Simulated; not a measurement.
## CH₃AlCl₂: single-point calculation

The run: single-point calculation of CH₃AlCl₂. Method and program: UKS PBE/def2-mTZVPP.

Some settings of this run were made unusual or wrong on purpose. The geometry comes from this level: PBE0-D4/def2-TZVP.

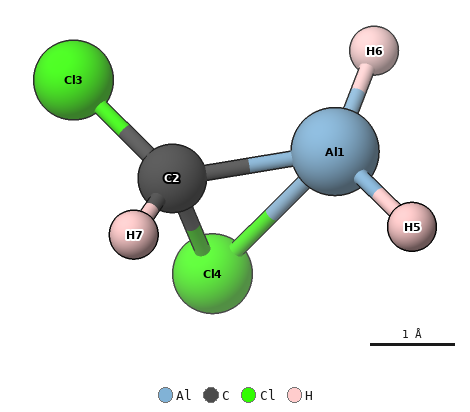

**Figure 1.** The structure (ball-and-stick view, seen at a tilt; atoms are numbered from 1 in the order of the input). Sticks mark near contacts.

### The input
```yaml
crystal:
  periodic: [false, false, false]
  atoms:
    - {symbol: Al, position_ang: [-0.638718, 0.884591, -0.102603]}
    - {symbol: C, position_ang: [0.755633, -0.506675, 0.031859]}
    - {symbol: Cl, position_ang: [1.369208, -1.079437, 1.559779]}
    - {symbol: Cl, position_ang: [-0.728723, -1.519886, -0.522193]}
    - {symbol: H, position_ang: [-0.749115, 1.639954, -1.485804]}
    - {symbol: H, position_ang: [-1.442189, 1.212881, 1.213160]}
    - {symbol: H, position_ang: [1.495103, -0.699427, -0.739898]}
basis:
  gaussian: {orbitals: def2-mTZVPP, final_grid: {core_spheres: 1, valence_spheres: 1, degree: 1}}
magnetization: {spin_polarized: true, initial_magnetization: 0}
hamiltonian: {xc: {name: PBE}}
accuracy: high
```

Run on 2 threads of Arm Neoverse V2, 23 GiB of memory available, shared host.

Launch command:
```bash
dft run in.yaml --threads 2 --pin off --events-out ev --progress --plain --max-ram 4352MiB
```

### What the program printed
```
Functional definition: PBE
  name "PBE"
  cite "Perdew, Burke & Ernzerhof, Phys. Rev. Lett. 77, 3865 (1996) doi:10.1103/PhysRevLett.77.3865"
  parent pbe
  parameter kappa = 0.804
  parameter beta = 0.06672455060314922
  exchange = pbe_x(kappa = kappa, mu = beta*pi^2/3)
  correlation = pbe_c(beta = beta)
2203 factors; integrals over basis functions are off by at most 3.8e-9 eV
mean field evaluation 1: about -32707.9910 eV, gradient 3.2e1 eV
mean field evaluation 2: about -32694.5676 eV, gradient 5.6e1 eV
mean field evaluation 4: about -32713.0328 eV, gradient 2.0e0 eV
mean field evaluation 8: about -32717.4301 eV, gradient 2.6e1 eV
mean field evaluation 16: about -32766.3890 eV, gradient 1.4e1 eV
mean field evaluation 32: about -32782.0064 eV, gradient 3.2e-1 eV
mean field evaluation 64: about -32727.8828 eV, gradient 1.5e1 eV
mean field evaluation 96: about -32735.8360 eV, gradient 1.4e1 eV
mean field evaluation 128: about -32778.1533 eV, gradient 1.4e1 eV
mean field evaluation 160: about -32782.6595 eV, gradient 2.0e0 eV
mean field evaluation 192: about -32774.6940 eV, gradient 1.8e1 eV
mean field evaluation 224: about -32782.3981 eV, gradient 1.6e0 eV
mean field -32782.83864138 eV, -1204.7470990645 hartree, gradient 2.4e-8 eV, S^2 3.248999; 20 other end points of the search recorded, 0 dependent functions left out
reference -32782.83865183 eV, -1204.7470994487 hartree; 28, 28 occupied and 82, 82 virtual orbitals, 2203 factors
Total energy: -32782.83865183 eV, -1204.7470994487 hartree
```

### What the run reported

| quantity | value |
| --- | --- |
| outcome | converged |
| total energy | −32782.8387 eV |
| ⟨S²⟩ | 3.249 |
| SCF solution under orbital rotations | stable |
| wall time | 17 s (CPU time 32 s) |
| peak memory | 0.38 GiB |

### Diagnosis

This input holds a deliberate fault: grid. The program still converged, but the numbers can't be taken as results for the intended system. ⟨S²⟩ is 3.25 against 0.00 for a pure state: the solution is spin-contaminated.
